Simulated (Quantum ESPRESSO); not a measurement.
# CoTe: which magnetic order is lowest, part 2 of 3

Wanted: the moments of CoTe and the energy of each order that was tried.

Quantum ESPRESSO 7.5; PBE with U = 3.5 eV on Co d (ortho-atomic projectors); plane waves with GBRV 1.5 PBE potentials, no spin-orbit coupling.

So far, absolute magnetization (μB): step 2 (start 1: ferro ++) 3.39.

The database entry behind the starting cell differs from later determinations by our own check (0.1 to 0.3 % short, probably kX units), so it need not match the best structure at ambient conditions.

### Step 3. Run 2, typed as antiferro q=(0,1/2,0) +−−+

The cell is doubled to 8 atoms to hold this order. The wavevector q is in fractions of the reciprocal vectors of the crystal's primitive cell, as the cells of these inputs are built from it; moments change sign between cells as cos(2π q·R).

pw.in reads:

```
&CONTROL
  calculation = 'scf'
  prefix = 'pwscf'
  outdir = './tmp'
  pseudo_dir = './pseudo'
  disk_io = 'nowf'
/
&SYSTEM
  ibrav = 0
  celldm(1) = 8
  nat = 8
  ntyp = 3
  ecutwfc = 40
  ecutrho = 280
  nbnd = 59
  occupations = 'smearing'
  smearing = 'fd'
  degauss = 0.00367493
  nspin = 2
  starting_magnetization(1) = 0.1765
  starting_magnetization(2) = -0.1765
  starting_magnetization(3) = 0
/
&ELECTRONS
  conv_thr = 1.6d-08
  electron_maxstep = 150
  mixing_beta = 0.3
/
ATOMIC_SPECIES
Co1    58.9332 co_pbe_v1.2.uspp.F.UPF
Co2    58.9332 co_pbe_v1.2.uspp.F.UPF
Te    127.6000 te_pbe_v1.uspp.F.UPF
CELL_PARAMETERS alat
   0.9179344650370    0.0000000000000    0.0000000000000
  -0.9179344650370    1.5899091314596    0.0000000000000
   0.0000000000000    0.0000000000000    1.2661165034993
ATOMIC_POSITIONS crystal
Co1     0.0000000000    0.0000000000    0.0000000000
Co2     0.0000000000    0.5000000000    0.0000000000
Co2     0.0000000000    0.0000000000    0.5000000000
Co1     0.0000000000    0.5000000000    0.5000000000
Te      0.3333333333    0.3333333334    0.2500000000
Te      0.3333333333    0.8333333333    0.2500000000
Te      0.6666666667    0.1666666666    0.7500000000
Te      0.6666666667    0.6666666666    0.7500000000
K_POINTS automatic
8 4 4 0 0 0
HUBBARD {ortho-atomic}
U Co1-3d 3.5000
U Co2-3d 3.5000
```

Started as:

```bash
$ OMP_NUM_THREADS=1 mpirun -n 4 pw.x -nk 4 -in pw.in > pw.out
```

What it wrote:

```text
[banner, memory and clock lines left out]
Program PWSCF v.7.5 starts

     Message from routine setup:
     using ibrav=0 with symmetry is DISCOURAGED, use correct ibrav instead

     bravais-lattice index     =            0
     lattice parameter (alat)  =       8.0000  a.u.
     unit-cell volume          =     946.0795 (a.u.)^3
     number of atoms/cell      =            8
     number of atomic types    =            3
     number of electrons       =        92.00
     number of Kohn-Sham states=           59
     kinetic-energy cutoff     =      40.0000  Ry
     charge density cutoff     =     280.0000  Ry
     scf convergence threshold =      1.6E-08
     mixing beta               =       0.3000
     number of iterations used =            8  plain     mixing
     Exchange-correlation= SLA  PW   PBE  PBE
                           (   1   4   3   4   0   0   0)
     Hubbard projectors: ortho-atomic
     Hubbard parameters of DFT+U (Dudarev formulation) in eV:
     U(Co1-3d) =  3.5000
     U(Co2-3d) =  3.5000

     Internal variables: lda_plus_u =T, lda_plus_u_kind = 0

     Internal variables: orbital_resolved =F, hub_pot_fix =F, apply_U = F

     celldm(1)=   8.000000  celldm(2)=   0.000000  celldm(3)=   0.000000
     celldm(4)=   0.000000  celldm(5)=   0.000000  celldm(6)=   0.000000

     crystal axes: (cart. coord. in units of alat)
               a(1) = (   0.917934   0.000000   0.000000 )
               a(2) = (  -0.917934   1.589909   0.000000 )
               a(3) = (   0.000000   0.000000   1.266117 )

     reciprocal axes: (cart. coord. in units 2 pi/alat)
               b(1) = (  1.089402  0.628967 -0.000000 )
               b(2) = (  0.000000  0.628967  0.000000 )
               b(3) = (  0.000000 -0.000000  0.789817 )

     PseudoPot. # 1 for Co read from file:
     co_pbe_v1.2.uspp.F.UPF
     Pseudo is Ultrasoft + core correction, Zval = 17.0

     PseudoPot. # 2 for Co read from file:
     co_pbe_v1.2.uspp.F.UPF
     Pseudo is Ultrasoft + core correction, Zval = 17.0

     PseudoPot. # 3 for Te read from file:
     te_pbe_v1.uspp.F.UPF
     Pseudo is Ultrasoft + core correction, Zval =  6.0

     atomic species   valence    mass     pseudopotential
     Co1              17.00    58.93320     Co( 1.00)
     Co2              17.00    58.93320     Co( 1.00)
     Te                6.00   127.60000     Te( 1.00)

     Starting magnetic structure
     atomic species   magnetization
     Co1             0.176
     Co2            -0.176
     Te              0.000

      8 Sym. Ops., with inversion, found ( 4 have fractional translation)

   Cartesian axes

     site n.     atom                  positions (alat units)
         1        Co1    tau(   1) = (   0.0000000   0.0000000   0.0000000  )
         2        Co2    tau(   2) = (  -0.4589672   0.7949546   0.0000000  )
         3        Co2    tau(   3) = (   0.0000000   0.0000000   0.6330583  )
         4        Co1    tau(   4) = (  -0.4589672   0.7949546   0.6330583  )
         5        Te     tau(   5) = (  -0.0000000   0.5299697   0.3165291  )
         6        Te     tau(   6) = (  -0.4589672   1.3249243   0.3165291  )
         7        Te     tau(   7) = (   0.4589672   0.2649849   0.9495874  )
         8        Te     tau(   8) = (   0.0000000   1.0599394   0.9495874  )

     number of k points=    39  Fermi-Dirac smearing, width (Ry)=  0.0037
                       cart. coord. in units 2pi/alat
        k(    1) = (   0.0000000   0.0000000   0.0000000), wk =   0.0078125
        k(    2) = (   0.0000000   0.0000000   0.1974542), wk =   0.0156250
        k(    3) = (   0.0000000   0.0000000  -0.3949084), wk =   0.0078125
        k(    4) = (   0.0000000   0.1572417   0.0000000), wk =   0.0156250
        k(    5) = (   0.0000000   0.1572417   0.1974542), wk =   0.0312500
        [... 34 further k-points ...]

     Dense  grid:    74897 G-vectors     FFT dimensions: (  40,  80,  54)

     Smooth grid:    32307 G-vectors     FFT dimensions: (  30,  60,  48)

     Check: negative core charge=   -0.000012
     Generating pointlists ...
     new r_m :   0.2546 (alat units)  2.0371 (a.u.) for type    1
     new r_m :   0.2546 (alat units)  2.0371 (a.u.) for type    2
     new r_m :   0.2546 (alat units)  2.0371 (a.u.) for type    3

     Initial potential from superposition of free atoms

     starting charge      87.9991, renormalised to      92.0000

     STARTING HUBBARD OCCUPATIONS:

     =================== HUBBARD OCCUPATIONS ===================
     ------------------------ ATOM    1 ------------------------
     Tr[ns(  1)] (up, down, total) =   5.00000  2.00000  7.00000
     Atomic magnetic moment for atom   1 =   3.00000
     [... lines left out ...]
     ------------------------ ATOM    2 ------------------------
     Tr[ns(  2)] (up, down, total) =   2.00000  5.00000  7.00000
     Atomic magnetic moment for atom   2 =  -3.00000
     [... lines left out ...]
     ------------------------ ATOM    3 ------------------------
     Tr[ns(  3)] (up, down, total) =   2.00000  5.00000  7.00000
     Atomic magnetic moment for atom   3 =  -3.00000
     [... lines left out ...]
     ------------------------ ATOM    4 ------------------------
     Tr[ns(  4)] (up, down, total) =   5.00000  2.00000  7.00000
     Atomic magnetic moment for atom   4 =   3.00000
     [... lines left out ...]
     Number of occupied Hubbard levels =   28.0000

     Atomic wfc used for Hubbard projectors are orthogonalized

     Starting wfcs are   68 randomized atomic wfcs

     Self-consistent Calculation

     iteration #  1     ecut=    40.00 Ry     beta= 0.30
     Davidson diagonalization with overlap
     ethr =  1.00E-02,  avg # of iterations =  3.9

     =================== HUBBARD OCCUPATIONS ===================
     ------------------------ ATOM    1 ------------------------
     Tr[ns(  1)] (up, down, total) =   4.13871  0.90446  5.04316
     Atomic magnetic moment for atom   1 =   3.23425
     [... lines left out ...]
     ------------------------ ATOM    2 ------------------------
     Tr[ns(  2)] (up, down, total) =   0.90448  4.14123  5.04571
     Atomic magnetic moment for atom   2 =  -3.23675
     [... lines left out ...]
     ------------------------ ATOM    3 ------------------------
     Tr[ns(  3)] (up, down, total) =   0.90448  4.14123  5.04571
     Atomic magnetic moment for atom   3 =  -3.23675
     [... lines left out ...]
     ------------------------ ATOM    4 ------------------------
     Tr[ns(  4)] (up, down, total) =   4.13871  0.90446  5.04316
     Atomic magnetic moment for atom   4 =   3.23425
     [... lines left out ...]
     Number of occupied Hubbard levels =   20.1777

     total energy              =   -1287.52524571 Ry
     estimated scf accuracy    <      35.11607424 Ry

     total magnetization       =     0.01 Bohr mag/cell
     absolute magnetization    =    13.51 Bohr mag/cell

     iteration #  2     ecut=    40.00 Ry     beta= 0.30
     Davidson diagonalization with overlap
     ethr =  1.00E-02,  avg # of iterations =  3.7

     total energy              =   -1295.76170491 Ry
     estimated scf accuracy    <      37.76196118 Ry

     total magnetization       =    -0.00 Bohr mag/cell
     absolute magnetization    =     1.02 Bohr mag/cell

     [... further iterations left out ...]

     iteration # 22     ecut=    40.00 Ry     beta= 0.30
     Davidson diagonalization with overlap
     ethr =  3.76E-11,  avg # of iterations =  2.0

     total energy              =   -1299.34527890 Ry
     estimated scf accuracy    <       0.00000002 Ry

     total magnetization       =     0.00 Bohr mag/cell
     absolute magnetization    =     6.83 Bohr mag/cell

     iteration # 23     ecut=    40.00 Ry     beta= 0.30
     Davidson diagonalization with overlap
     ethr =  2.18E-11,  avg # of iterations =  2.1

     Magnetic moment per site  (integrated on atomic sphere of radius R)
     atom   1 (R=0.255)  charge= 15.9215  magn=  1.4823
     atom   2 (R=0.255)  charge= 15.9215  magn= -1.4823
     atom   3 (R=0.255)  charge= 15.9215  magn= -1.4823
     atom   4 (R=0.255)  charge= 15.9215  magn=  1.4823
     atom   5 (R=0.255)  charge=  2.9525  magn=  0.0000
     atom   6 (R=0.255)  charge=  2.9525  magn=  0.0000
     atom   7 (R=0.255)  charge=  2.9525  magn=  0.0000
     atom   8 (R=0.255)  charge=  2.9525  magn=  0.0000

     End of self-consistent calculation

     =================== HUBBARD OCCUPATIONS ===================
     ------------------------ ATOM    1 ------------------------
     Tr[ns(  1)] (up, down, total) =   4.69391  3.20782  7.90173
     Atomic magnetic moment for atom   1 =   1.48609
     [... lines left out ...]
     ------------------------ ATOM    2 ------------------------
     Tr[ns(  2)] (up, down, total) =   3.20780  4.69390  7.90171
     Atomic magnetic moment for atom   2 =  -1.48610
     [... lines left out ...]
     ------------------------ ATOM    3 ------------------------
     Tr[ns(  3)] (up, down, total) =   3.20780  4.69390  7.90171
     Atomic magnetic moment for atom   3 =  -1.48610
     [... lines left out ...]
     ------------------------ ATOM    4 ------------------------
     Tr[ns(  4)] (up, down, total) =   4.69391  3.20782  7.90173
     Atomic magnetic moment for atom   4 =   1.48609
     [... lines left out ...]
     Number of occupied Hubbard levels =   31.6069

     [... lines left out ...]
     the Fermi energy is    12.8135 ev

!    total energy              =   -1299.34527895 Ry
     estimated scf accuracy    <       0.00000001 Ry
     smearing contrib. (-TS)   =      -0.00106192 Ry
     internal energy E=F+TS    =   -1299.34421704 Ry

     The total energy is F=E-TS. E is the sum of the following terms:
     one-electron contribution =    -958.40214897 Ry
     hartree contribution      =     528.20501506 Ry
     xc contribution           =    -189.69696319 Ry
     ewald contribution        =    -679.89886466 Ry
     Hubbard energy            =       0.44874472 Ry

     total magnetization       =     0.00 Bohr mag/cell
     absolute magnetization    =     6.83 Bohr mag/cell

     convergence has been achieved in  23 iterations
```

Wall time 4.1 min (4 MPI ranks of Intel Xeon Platinum 8559C (Emerald Rapids), shared host); peak memory 1.2 GiB; 16 min of CPU time.

Spin moment in the atom's sphere by atom:

```csv
atom,spin moment in the atom's sphere (μB)
Co1,1.48
Co2,-1.48
Co3,-1.48
Co4,1.48
Te5,0.00
Te6,0.00
Te7,0.00
Te8,0.00
```

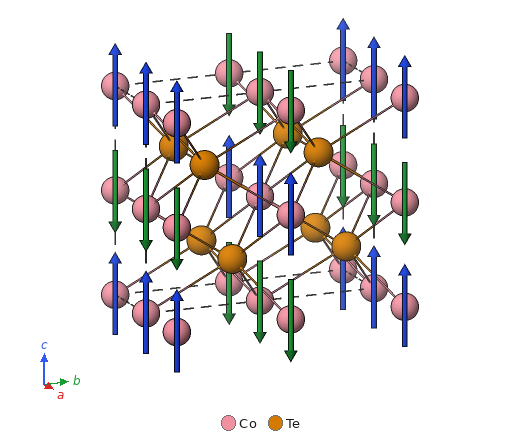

Spin moment in the atom's sphere as arrows, the longest 1.48 μB. Up and down stand for the sign. Arrows give size and sign along the axis of quantisation, drawn up and down the page. The two directions have two colours. Bonds to atoms that aren't drawn are left out. 2×1×1 cells are drawn. Some periodic images of atoms are drawn too.

Read from the output:

| Item | Value |
| --- | --- |
| smearing term TS | 0.01445 eV |
| magnetization | 0 μB |
| absolute magnetization | 6.834 μB |
| final state | antiferromagnetic |

### Step 4. Start 3: antiferro +−

pw.in reads:

```
&CONTROL
  calculation = 'scf'
  prefix = 'pwscf'
  outdir = './tmp'
  pseudo_dir = './pseudo'
  disk_io = 'nowf'
/
&SYSTEM
  ibrav = 0
  celldm(1) = 8
  nat = 4
  ntyp = 3
  ecutwfc = 40
  ecutrho = 280
  nbnd = 32
  occupations = 'smearing'
  smearing = 'fd'
  degauss = 0.00367493
  nspin = 2
  starting_magnetization(1) = 0.1765
  starting_magnetization(2) = -0.1765
  starting_magnetization(3) = 0
/
&ELECTRONS
  conv_thr = 8d-09
  electron_maxstep = 150
  mixing_beta = 0.3
/
ATOMIC_SPECIES
Co1    58.9332 co_pbe_v1.2.uspp.F.UPF
Co2    58.9332 co_pbe_v1.2.uspp.F.UPF
Te    127.6000 te_pbe_v1.uspp.F.UPF
CELL_PARAMETERS alat
   0.9179344650370    0.0000000000000    0.0000000000000
  -0.4589672325185    0.7949545657298    0.0000000000000
   0.0000000000000    0.0000000000000    1.2661165034993
ATOMIC_POSITIONS crystal
Co1     0.0000000000    0.0000000000    0.0000000000
Co2     0.0000000000    0.0000000000    0.5000000000
Te      0.3333333333    0.6666666667    0.2500000000
Te      0.6666666667    0.3333333333    0.7500000000
K_POINTS automatic
8 8 4 0 0 0
HUBBARD {ortho-atomic}
U Co1-3d 3.5000
U Co2-3d 3.5000
```

What it wrote:

```text
     [... lines left out ...]
Program PWSCF v.7.5 starts
     [... lines left out ...]
     number of atoms/cell      =            4
     [... lines left out ...]
     number of electrons       =        46.00
     number of Kohn-Sham states=           32
     kinetic-energy cutoff     =      40.0000  Ry
     charge density cutoff     =     280.0000  Ry
     scf convergence threshold =      8.0E-09
     [... lines left out ...]
     12 Sym. Ops., with inversion, found
     [... lines left out ...]
     number of k points=    35  Fermi-Dirac smearing, width (Ry)=  0.0037
     [... lines left out ...]
     iteration # 22     ecut=    40.00 Ry     beta= 0.30
     [... lines left out ...]
     Magnetic moment per site  (integrated on atomic sphere of radius R)
     atom   1 (R=0.255)  charge= 15.9265  magn=  1.3740
     atom   2 (R=0.255)  charge= 15.9265  magn= -1.3738
     atom   3 (R=0.255)  charge=  2.9461  magn=  0.0000
     atom   4 (R=0.255)  charge=  2.9461  magn=  0.0000
     [... lines left out ...]
     Tr[ns(  1)] (up, down, total) =   4.64835  3.26566  7.91401
     [... lines left out ...]
     Tr[ns(  2)] (up, down, total) =   3.26579  4.64825  7.91403
     [... lines left out ...]
     the Fermi energy is    12.7461 ev
!    total energy              =    -649.64277904 Ry
     estimated scf accuracy    <          6.1E-09 Ry
     smearing contrib. (-TS)   =      -0.00185208 Ry
     [... lines left out ...]
     total magnetization       =     0.00 Bohr mag/cell
     absolute magnetization    =     3.11 Bohr mag/cell
     convergence has been achieved in  22 iterations
```

Elapsed: 58 s, on 4 MPI ranks; peak memory 0.52 GiB.

Spin moment in the atom's sphere by atom:

```csv
atom,spin moment in the atom's sphere (μB)
Co1,1.37
Co2,-1.37
Te3,0.00
Te4,0.00
```

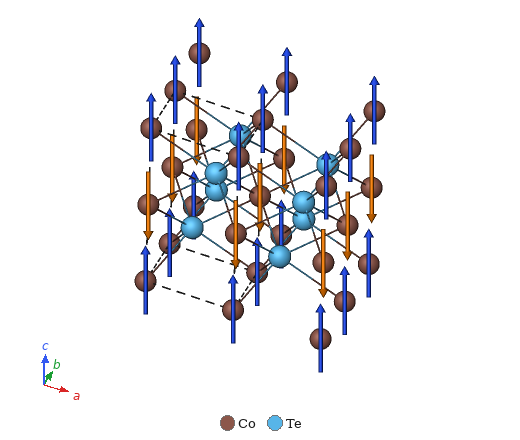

Spin moment in the atom's sphere as arrows, the longest 1.37 μB. Up and down stand for the sign. Arrows give size and sign along the axis of quantisation, drawn up and down the page. The two directions have two colours. Bonds to atoms that aren't drawn are left out. 2×2×1 cells are drawn. Some periodic images of atoms are drawn too.

Read from the output:

```
smearing term TS       : 0.02520 eV
magnetization          : 0 μB
absolute magnetization : 3.107 μB
final state            : antiferromagnetic
```

### Step 5. Start 4: antiferro q=(0,1/2,0) +−+−

This order needs a doubled cell of 8 atoms.

pw.in reads:

```
&CONTROL
  calculation = 'scf'
  prefix = 'pwscf'
  outdir = './tmp'
  pseudo_dir = './pseudo'
  disk_io = 'nowf'
/
&SYSTEM
  ibrav = 0
  celldm(1) = 8
  nat = 8
  ntyp = 3
  ecutwfc = 40
  ecutrho = 280
  nbnd = 59
  occupations = 'smearing'
  smearing = 'fd'
  degauss = 0.00367493
  nspin = 2
  starting_magnetization(1) = 0.1765
  starting_magnetization(2) = -0.1765
  starting_magnetization(3) = 0
/
&ELECTRONS
  conv_thr = 1.6d-08
  electron_maxstep = 150
  mixing_beta = 0.3
/
ATOMIC_SPECIES
Co1    58.9332 co_pbe_v1.2.uspp.F.UPF
Co2    58.9332 co_pbe_v1.2.uspp.F.UPF
Te    127.6000 te_pbe_v1.uspp.F.UPF
CELL_PARAMETERS alat
   0.9179344650370    0.0000000000000    0.0000000000000
  -0.9179344650370    1.5899091314596    0.0000000000000
   0.0000000000000    0.0000000000000    1.2661165034993
ATOMIC_POSITIONS crystal
Co1     0.0000000000    0.0000000000    0.0000000000
Co2     0.0000000000    0.5000000000    0.0000000000
Co1     0.0000000000    0.0000000000    0.5000000000
Co2     0.0000000000    0.5000000000    0.5000000000
Te      0.3333333333    0.3333333334    0.2500000000
Te      0.3333333333    0.8333333333    0.2500000000
Te      0.6666666667    0.1666666666    0.7500000000
Te      0.6666666667    0.6666666666    0.7500000000
K_POINTS automatic
8 4 4 0 0 0
HUBBARD {ortho-atomic}
U Co1-3d 3.5000
U Co2-3d 3.5000
```

What it wrote:

```text
     [... lines left out ...]
Program PWSCF v.7.5 starts
     [... lines left out ...]
     number of atoms/cell      =            8
     [... lines left out ...]
     number of electrons       =        92.00
     number of Kohn-Sham states=           59
     kinetic-energy cutoff     =      40.0000  Ry
     charge density cutoff     =     280.0000  Ry
     scf convergence threshold =      1.6E-08
     [... lines left out ...]
      8 Sym. Ops., with inversion, found ( 4 have fractional translation)
     [... lines left out ...]
     number of k points=    39  Fermi-Dirac smearing, width (Ry)=  0.0037
     [... lines left out ...]
     iteration # 28     ecut=    40.00 Ry     beta= 0.30
     [... lines left out ...]
     Magnetic moment per site  (integrated on atomic sphere of radius R)
     atom   1 (R=0.255)  charge= 15.9127  magn=  1.5048
     atom   2 (R=0.255)  charge= 15.9127  magn= -1.5049
     atom   3 (R=0.255)  charge= 15.9127  magn=  1.5048
     atom   4 (R=0.255)  charge= 15.9127  magn= -1.5049
     atom   5 (R=0.255)  charge=  2.9568  magn= -0.0127
     atom   6 (R=0.255)  charge=  2.9567  magn=  0.0126
     atom   7 (R=0.255)  charge=  2.9567  magn=  0.0126
     atom   8 (R=0.255)  charge=  2.9568  magn= -0.0127
     [... lines left out ...]
     Tr[ns(  1)] (up, down, total) =   4.69786  3.18071  7.87857
     [... lines left out ...]
     Tr[ns(  2)] (up, down, total) =   3.18065  4.69796  7.87861
     [... lines left out ...]
     Tr[ns(  3)] (up, down, total) =   4.69786  3.18071  7.87857
     [... lines left out ...]
     Tr[ns(  4)] (up, down, total) =   3.18065  4.69796  7.87861
     [... lines left out ...]
     the Fermi energy is    12.9013 ev
!    total energy              =   -1299.31115408 Ry
     estimated scf accuracy    <       0.00000001 Ry
     smearing contrib. (-TS)   =      -0.00238477 Ry
     [... lines left out ...]
     total magnetization       =    -0.00 Bohr mag/cell
     absolute magnetization    =     6.63 Bohr mag/cell
     convergence has been achieved in  28 iterations
```

Wall time 4.4 min (4 MPI ranks); peak memory 1.2 GiB; 18 min of CPU time.

Read from the output:

| Quantity | Value |
| --- | --- |
| smearing term TS | 0.03245 eV |
| magnetization | 0 μB |
| absolute magnetization | 6.634 μB |
| final state | antiferromagnetic |
| largest moment | 1.505 μB |

(Continued in part 3 of 3.)

[Logs and program files are shortened in this print: banners, set-up blocks, solver, clock and traceback lines can be left out without a mark of their own.]

[Logs are printed without paths, hosts, clocks, repeated set-up lines and the standing remarks that a program may print on its own settings, such as how far it seeks lower states.]

[Hosts, paths, dates, database ids (printed as entryN), source tags and the programs' standing remarks are cut or masked in the printed files.]

[Where a cell is said to come from a database of computed structures, the database is the Materials Project.]
